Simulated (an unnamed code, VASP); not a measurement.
# Cross-check of AlAs between VASP and the unnamed code

Wanted: the spread between two codes on one cell, functional and k mesh. The cell comes out of the VASP series on this material, whose earlier steps may have relaxed, scaled or displaced it; both programs get it as it stands.

Method: plane waves, with VASP 6.6.1 beside it; relaxation of cell and atoms at PBE and zone-centre phonons at LDA, in the unnamed code.

### Step 1. Set-up

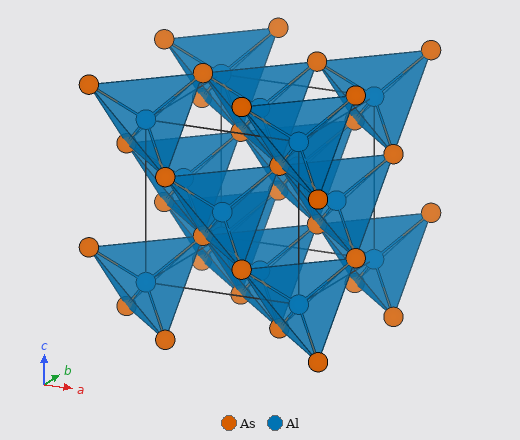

Start, viewed from a free direction; arsenic orange, aluminium blue. This picture shows the conventional cell, with its axes. Some periodic images of atoms are drawn too.

### Step 2. VASP: relaxation of cell and atoms, PBE

The relaxed volume is the usual yardstick between codes: its relative difference is about their pressure difference at one cell divided by the bulk modulus.

Lines of VASP's logs that name or quote its potential files are left out.

INCAR reads:

```
SYSTEM = AlAs
PREC = Accurate
ENCUT = 450
EDIFF = 1E-07
NELM = 100
ISMEAR = 0
SIGMA = 0.03
LREAL = .FALSE.
ALGO = Normal
GGA = PE
NBANDS = 10
LORBIT = 11
LWAVE = .FALSE.
LCHARG = .FALSE.
KPAR = 8
IBRION = 2
NSW = 50
ISIF = 3
EDIFFG = -0.002
```

POSCAR reads:

```
AlAs
1.0
    0.0000000000      2.8662831273      2.8662831273
    2.8662831273      0.0000000000      2.8662831273
    2.8662831273      2.8662831273      0.0000000000
As Al
1 1
Direct
    0.7500000000      0.7500000000      0.7500000000
    0.0000000000      0.0000000000      0.0000000000
```

KPOINTS reads:

```
Automatic mesh
0
Gamma
10 10 10
0 0 0
```

The projector-augmented-wave data sets are As and Al (PBE family, release 64).

On the command line:

```sh
> mpirun -np 8 vasp_std
```

Numbers of over 12 decimals in the logs are rounded to 6 here.

The log of the run:

```text
[banner, memory and clock lines left out]
running    8 mpi-ranks, on    1 nodes
 distrk:  each k-point on    1 cores,    8 groups
 distr:  one band on    1 cores,    1 groups

 POSCAR found type information on POSCAR AsAl
 POSCAR found :  2 types and       2 ions
|                                                                             |
|           W    W    AA    RRRRR   N    N  II  N    N   GGGG   !!!           |
|           W    W   A  A   R    R  NN   N  II  NN   N  G    G  !!!           |
|           W    W  A    A  R    R  N N  N  II  N N  N  G       !!!           |
|           W WW W  AAAAAA  RRRRR   N  N N  II  N  N N  G  GGG   !            |
|           WW  WW  A    A  R   R   N   NN  II  N   NN  G    G                |
|           W    W  A    A  R    R  N    N  II  N    N   GGGG   !!!           |
|                                                                             |
|     For optimal performance we recommend to set                             |
|       NCORE = 2 up to number-of-cores-per-socket                            |
|     NCORE specifies how many cores store one orbital (NPAR=cpu/NCORE).      |
|     This setting can greatly improve the performance of VASP for DFT.       |
|     The default, NCORE=1 might be grossly inefficient on modern             |
|     multi-core architectures or massively parallel machines. Do your        |
|     Unfortunately you need to use the default for GW and RPA                |
|     calculations (for HF NCORE is supported but not extensively tested      |
|     yet).                                                                   |
|                                                                             |

 LDA part: xc-table for (Slater+PW92), standard interpolation
 POSCAR, INCAR and KPOINTS ok, starting setup
 FFT: planning ... GRIDC
 FFT: planning ... GRID_SOFT
 FFT: planning ... GRID
 WAVECAR not read
 entering main loop
       N       E                     dE             d eps       ncg     rms          rms(c)
DAV:   1     0.123242748373E+02    0.12324E+02   -0.28140E+03   948   0.528E+02
DAV:   2    -0.877334503755E+01   -0.21098E+02   -0.19738E+02  1284   0.836E+01
DAV:   3    -0.959683438832E+01   -0.82349E+00   -0.82268E+00  1144   0.175E+01
DAV:   4    -0.960301740674E+01   -0.61830E-02   -0.61821E-02  1122   0.184E+00
DAV:   5    -0.960312946221E+01   -0.11206E-03   -0.11205E-03  1140   0.238E-01    0.311E+00
DAV:   6    -0.941739973710E+01    0.18573E+00   -0.35937E-01  1006   0.230E+00    0.180E+00
DAV:   7    -0.938751960566E+01    0.29880E-01   -0.16420E-01  1110   0.170E+00    0.670E-01
DAV:   8    -0.938811728340E+01   -0.59768E-03   -0.11287E-02  1002   0.528E-01    0.112E-01
DAV:   9    -0.938823207374E+01   -0.11479E-03   -0.41186E-04  1108   0.124E-01    0.644E-02
DAV:  10    -0.938837799145E+01   -0.14592E-03   -0.21727E-04  1046   0.843E-02    0.886E-03
DAV:  11    -0.938837969116E+01   -0.16997E-05   -0.24580E-05  1150   0.208E-02    0.657E-03
DAV:  12    -0.938837969819E+01   -0.70264E-08   -0.15240E-06  1048   0.717E-03    0.287E-03
DAV:  13    -0.938837982509E+01   -0.12690E-06   -0.69536E-07  1034   0.375E-03    0.143E-03
DAV:  14    -0.938837981350E+01    0.11595E-07   -0.29807E-08   532   0.966E-04
   1 F= -.93883798E+01 E0= -.93883798E+01  d E =-.938838E+01
 curvature:   0.00 expect dE= 0.000E+00 dE for cont linesearch  0.000E+00
 trial: gam= 0.00000 g(F)=  0.749E-47 g(S)=  0.253E-06 ort = 0.000E+00 (trialstep = 0.100E+01)
 search vector abs. value=  0.253E-06
 reached required accuracy - stopping structural energy minimisation
```

From OUTCAR (step 2):

```text
ion  position               nearest neighbor table
   1  0.750  0.750  0.750-   2 2.48   2 2.48   2 2.48   2 2.48
   2  0.000  0.000  0.000-   1 2.48   1 2.48   1 2.48   1 2.48

  LATTYP: Found a face centered cubic cell.
 ALAT       =     5.7325662546

 Subroutine GETGRP returns: Found 24 space group operations
 (whereof 24 operations were pure point group operations)

The static configuration has the point symmetry T_d .

 Found     47 irreducible k-points:

   k-points           NKPTS =     47   k-points in BZ     NKDIM =     47   number of bands    NBANDS=     10

   dimension x,y,z NGX =    28 NGY =   28 NGZ =   28
   dimension x,y,z NGXF=    56 NGYF=   56 NGZF=   56

   ENCUT  =  450.0 eV  33.07 Ry    5.75 a.u.   7.01  7.01  7.01*2*pi/ulx,y,z

   NELECT =       8.0000    total number of electrons

 k-points in reciprocal lattice and weights: Automatic mesh
   0.00000000  0.00000000  0.00000000       0.001
   0.10000000  0.00000000  0.00000000       0.008
   0.20000000  0.00000000  0.00000000       0.008
   0.30000000  0.00000000  0.00000000       0.008
   0.40000000  0.00000000  0.00000000       0.008
   0.50000000  0.00000000  0.00000000       0.004
   0.10000000  0.10000000  0.00000000       0.006
   0.20000000  0.10000000  0.00000000       0.024
   0.30000000  0.10000000  0.00000000       0.024
[...]
-0.30000000  0.40000000  0.20000000       0.024
  -0.30000000  0.50000000  0.20000000       0.012

 average (electrostatic) potential at core
       1 -49.9035       2 -76.5561

 E-fermi :   3.7468

 k-point     1 :       0.0000    0.0000    0.0000
  band No.  band energies     occupation
      1      -8.0848      2.00000
      2       3.5734      2.00000
      3       3.5734      2.00000
      4       3.5734      2.00000
      5       5.3367      0.00000
      6       7.7957      0.00000
      7       7.7957      0.00000
      8       7.7957      0.00000
      9      12.2435      0.00000
    ...

 k-point     2 :       0.1000    0.0000    0.0000
  band No.  band energies     occupation
      1      -7.9911      2.00000
      2       2.5337      2.00000
      3       3.4698      2.00000
      4       3.4698      2.00000
      5       6.0134      0.00000
      6       7.9732      0.00000
      7       7.9806      0.00000
      8       7.9806      0.00000
      9      12.0726      0.00000
    ...

 k-point     3 :       0.2000    0.0000    0.0000
  band No.  band energies     occupation
      1      -7.7231      2.00000
      2       0.9857      2.00000
      3       3.2356      2.00000
      4       3.2356      2.00000
      5       6.1590      0.00000
      6       8.3225      0.00000
      7       8.3225      0.00000
      8       9.0598      0.00000
      9      11.7064      0.00000
    ...

  Total        0.0018691      0.0018691      0.0018691      0.0000000      0.0000000     -0.0000000
  in kB        0.0635858      0.0635858      0.0635858      0.0000000      0.0000000     -0.0000000
  external PRESSURE =       0.0635858 kB  Pullay stress =       0.0000000 kB

  energy-cutoff  :      450.00
  volume of cell :       47.10
      direct lattice vectors                 reciprocal lattice vectors
     0.000000000  2.866283127  2.866283127    -0.174441944  0.174441944  0.174441944
     2.866283127  0.000000000  2.866283127     0.174441944 -0.174441944  0.174441944
     2.866283127  2.866283127  0.000000000     0.174441944  0.174441944 -0.174441944

 POSITION                                       TOTAL-FORCE (eV/Angst)
 -----------------------------------------------------------------------------------
      4.29942      4.29942      4.29942        -0.000000     -0.000000     -0.000000
      0.00000      0.00000      0.00000         0.000000      0.000000      0.000000
 -----------------------------------------------------------------------------------
    total drift:                                0.000000      0.000000      0.000000

  FREE ENERGIE OF THE ION-ELECTRON SYSTEM (eV)
  ---------------------------------------------------
  free  energy   TOTEN  =        -9.3883798135 eV

  energy  without entropy=       -9.3883798135  energy(sigma->0) =       -9.38837981

 reached required accuracy - stopping structural energy minimisation

 total charge
# of ion       s       p       d       tot
------------------------------------------
    1        1.195   1.656   0.023   2.874
    2        0.404   0.355   0.000   0.759
--------------------------------------------------
tot          1.598   2.012   0.023   3.633

[... 3 further parts left out ...]
```

CONTCAR:

```
AlAs
   1.00000000000000
     0.0000000000000000    2.8662831273000000    2.8662831273000000
     2.8662831273000000    0.0000000000000000    2.8662831273000000
     2.8662831273000000    2.8662831273000000    0.0000000000000000
  As              Al
     1     1
Direct
     0.7500000000000000    0.7500000000000000    0.7500000000000000
     0.0000000000000000    0.0000000000000000    0.0000000000000000
```

### Step 3. The unnamed code: relaxation of cell and atoms, PBE

The unnamed code runs on its default PAW (the set named soft_2) files.

The same cell, functional, mesh and smearing now go to the unnamed code, which takes its cutoff from its data sets.

input.yaml reads:

```yaml
crystal:
  lattice:
    - [0.0, 2.8662831273, 2.8662831273]
    - [2.8662831273, 0.0, 2.8662831273]
    - [2.8662831273, 2.8662831273, 0.0]
  atoms:
    - { symbol: As, position: [0.75, 0.75, 0.75] }
    - { symbol: Al, position: [0.0, 0.0, 0.0] }
hamiltonian:
  xc: pbe
  pseudopotentials: { kind: paw }
kpoints:
  mp_grid: { grid: [10, 10, 10] }
scf:
  occupations: { method: gaussian, width: 0.03 }
relax:
  f_tol: 0.01
  max_steps: 60
  cell: { stress_tol: 0.05 }
output:
  forces: true
  stress: true
```

On the command line:

```sh
> dft run input.yaml --threads 4 --pin off --max-ram 9216MiB --backend cpu --events-out ev --progress --plain --runs-dir out
```

The log of the run:

```text
Engine: dft, aarch64-unknown-linux-gnu
Pseudopotentials: kind: paw
Pseudopotential: As, paw, valence charge 15, recommended cutoff 420 eV (normal), As.paw
Pseudopotential: Al, paw, valence charge 3, recommended cutoff 420 eV (normal), Al.paw
Functional definition: PBE
  parameter kappa = 0.804
  parameter beta = 0.066725
  exchange = pbe_x(kappa = kappa, mu = beta*pi^2/3)
  correlation = pbe_c(beta = beta)
Crystal: 2 atoms, lattice volume = 47.096 Å³
Basis set: ecut = 420 eV, 941 PW (Γ), exchange–correlation on 60×60×60 points (8 copies of the dense FFT grid, shifted against one another)
Bands: 13, of which v1, the nominal top of the filled ones, is band 9 counted from 1 (8 counted from 0)
Symmetry: 24 space group operations
Space group: F-43m (ITA 216), of the structure as read, at distance tolerance 3.6e-5 Å
k-points: 47 of 1000 (time reversal used)
Non-local potential: As, projectors of the file, l = 0: 2, l = 1: 2, l = 2: 3, l = 3: 1
Non-local potential: Al, projectors of the file, l = 0: 2, l = 1: 2, l = 2: 1
PAW form: soft (Blöchl's): semilocal exchange-correlation on the pseudo side does not see the compensation charge
PAW one-centre angular grid: As, 590 points (default); XC on 64 Gauss nodes
PAW one-centre angular grid: Al, 110 points (default); XC on 64 Gauss nodes
Initial density: superposition of atomic densities (neutral atoms: chi_scale 0, normalization atom), corrected by the library's trained network
Initial wavefunctions: pseudopotential atomic-orbital guess
Functional: x = pbe(κ = 0.804, μ = 0.219515), c = pbe(β = 0.066725)
SCF iter   1: F=—  HF=-5394.616621 eV  |F-HF|=—  |Δ(HF+E_count)|=         —  Δρ=1.83e-3  dr2=2.97e-3  ethr=1.77e-3  ⟨swp⟩=6.0  Hψ=3756  notcnv=0
preconditioner: auto → none  [insulator: Δε(μ)=1.480 eV  Ē_g=9.706 eV  σ=0.030 eV  W_gap=1.00  n_scr=14 (ndim 8)  ℏωp=15.3 eV  f_vac=0.009  D(μ)=0.00/eV (n_scr^D=0)  ε∞_Penn≈3.5]
SCF iter   2: F=—  HF=-5394.615728 eV  |F-HF|=—  |Δ(HF+E_count)|=   8.93e-4  Δρ=5.39e-4  dr2=1.41e-4  ethr=1.65e-5  ⟨swp⟩=2.0  Hψ=1305  notcnv=0
SCF iter   3: F=—  HF=-5394.615772 eV  |F-HF|=—  |Δ(HF+E_count)|=   4.38e-5  Δρ=2.14e-4  dr2=1.74e-5  ethr=7.84e-7  ⟨swp⟩=1.7  Hψ=690  notcnv=0
SCF iter   4: F=—  HF=-5394.615791 eV  |F-HF|=—  |Δ(HF+E_count)|=   1.86e-5  Δρ=3.03e-5  dr2=2.38e-7  ethr=9.68e-8  ⟨swp⟩=2.0  Hψ=799  notcnv=0
iter 5 did not close the SCF: its close was put off for the readings that it lacked (scf_convergence_deferred on its scf_iter line)
SCF iter   5: F=-5394.615791 eV  HF=-5394.615791 eV  |F-HF|=3.40e-8  |Δ(HF+E_count)|=   2.98e-7  Δρ=4.52e-6  dr2=1.05e-8  ethr=1.32e-9  ⟨swp⟩=2.0  Hψ=1034  notcnv=0
SCF iter   6: F=-5394.615791 eV  HF=-5394.615791 eV  |F-HF|=8.71e-10  |Δ(HF+E_count)|=   1.22e-8  Δρ=1.22e-6  dr2=4.79e-10  ethr=5.84e-11  ⟨swp⟩=2.0  Hψ=1992  notcnv=0
SCF 1 converged in 6 iterations: F = -5394.615791 eV  dr2 = 4.79e-10
  greatest PAW one-centre occupation: 0.999 electrons in one spin orbital (limit 2), on the As atom at site 0 (counted from 0), in its partial waves of l = 2
relax step   1: F+E_penalty+E_count = -5394.61579094 eV  Δ(F+E_penalty+E_count) = +0.000e0 eV  max|allowed force component| = 8.153e-17 eV/Å  Δτ_max = 0.0000 Å  P = -0.143 GPa  Ω = 47.096 Å³  (6 SCF iters, dr2 threshold 1.00e-7 eV, accepted)
[...]
relax step   2: F+E_penalty+E_count = -5394.61585071 eV  Δ(F+E_penalty+E_count) = -5.977e-5 eV  max|allowed force component| = 1.070e-17 eV/Å  Δτ_max = 0.0000 Å  P = -0.014 GPa  Ω = 47.006 Å³  energy of the carried Pulay correction = +1.554e-5 eV  (4 SCF iters, dr2 threshold 5.10e-8 eV, accepted)
[...]
relax step   3: F+E_penalty+E_count = -5394.61583192 eV  Δ(F+E_penalty+E_count) = +1.880e-5 eV  max|allowed force component| = 2.920e-17 eV/Å  Δτ_max = 0.0000 Å  P = -0.014 GPa  Ω = 47.006 Å³  stress off target by 1.43e-2 GPa  SCF on the basis re-selected at this cell (its energy is not comparable with the rows above)  (5 SCF iters)
basis re-selected at this cell: Δ(F+E_penalty+E_count) = +1.880e-5 eV, ΔP = -0.000 GPa vs the last step (what re-selecting the basis moved, of the pressure what is left beyond the Pulay correction that the steps carried, after the strain that the cell walked since its last selection, with what the two solves' SCF thresholds leave and, on support functions, any second-order correction that the steps lacked; it is no m [...]
SCF converged after 5 iterations
Free energy (F): -5394.615832 eV
Harris-Foulkes:  -5394.615832 eV  (|F-HF|=3.64e-12)
Internal energy: -5394.615832 eV  (E = F + TS)
E sigma→0 (E₀):  -5394.615832 eV
Fermi energy:    6.732454 eV
--- Per-component energies (eV) ---
  E_band       = -272.635837
  E_kinetic    = 125.768382
  E_local      = -2141.192968  (includes V_loc(G=0)·N_el)
  E_nonlocal   = -660.043778
  E_hartree    = 1141.553617
  E_xc         = -118.635474
  E_vxc        = -107.830225  (∫ρ·V_xc dr)
  E_paw        = -2303.040376  (= ΣΔE_a)
  E_vpaw       = 227.555536  (= ΣTr[D̂ρ^β])
  E_aug_tail   = 0.000007  (compensation charges beyond the density's cutoff)
  E_ewald      = -1439.025243
  E_smearing   = -0.000000  (= −TS)
  E_closure    = -0.000000  (closes the sum)
  Σ components = -5394.615832   (vs F -5394.615832, Δ=0.00e0)
--- Forces (eV/Å), atoms counted from 1 ---
  atom   1  As     0.00000000     0.00000000     0.00000000
  atom   2  Al    -0.00000000    -0.00000000    -0.00000000
  max |Σ_I F_I| component: 5.26e-17 eV/Å
--- Stress (GPa, compression-positive) ---
       -0.014271      -0.000000       0.000000
       -0.000000      -0.014271       0.000000
       -0.000000       0.000000      -0.014271
  P = ⅓ Tr σ = -0.0143 GPa (-0.143 kbar)
--- Relaxed structure (2 steps of the walk, 2 accepted, 1 SCFs on fresh bases) ---
  F+E_penalty+E_count = -5394.61583192 eV   max|allowed force component| = 2.920e-17 eV/Å   (the final SCF, on the basis selected at the relaxed cell)
  cell:  # Å, volume = 47.0060 Å³
    - [0, 2.864448, 2.864448]
    - [2.864448, 0, 2.864448]
    - [2.864448, 2.864448, 0]
  atoms:
    - { symbol: As, position: [0.750000, 0.750000, 0.750000] }
    - { symbol: Al, position: [0, 0, 0] }
```

The job ended after 2.1 s (4 threads of Arm Neoverse V1, shared host; peak memory 0.39 GiB).

### Step 4. Differences

Known differences besides the PAW data sets themselves: both relaxations stop at a tolerance, which leaves soft axes loose, and VASP keeps its plane-wave basis; the data sets hold 18 valence electrons in the unnamed code (default PAW (the set named soft_2) files) and 8 in VASP; the cutoff is 420 eV in the unnamed code and 450 eV in VASP; VASP leaves aspherical gradient terms in its spheres out (LASPH is not set), the unnamed code keeps them; the unnamed code adds a Pulay correction to the stress that steers its cell, VASP none. Total energies have different zeros and are not compared.

The two programs side by side:

| quantity | unnamed code | VASP | difference |
| --- | --- | --- | --- |
| volume (Å³) | 47.01 | 47.10 | -0.19 % |
| edge a after relaxation, in the typed setting (Å) | 4.051 | 4.053 | -0.06 % |

The walks stopped with -0.01 GPa left in the unnamed code and 0.01 GPa in VASP; each walk ends within a tolerance, so the volume difference is uncertain by about these residues over the bulk modulus, most in soft cells.

[end of part 1 of 2]

[Lines on the potential files, build, host, timing and source positions are cut from VASP's logs without a mark.]

[Logs are printed without paths, hosts, clocks, repeated set-up lines and the standing remarks that a program may print on its own settings, such as how far it seeks lower states.]

[Hosts, paths, dates, database ids (printed as entryN), source tags and the programs' standing remarks are cut or masked in the printed files.]
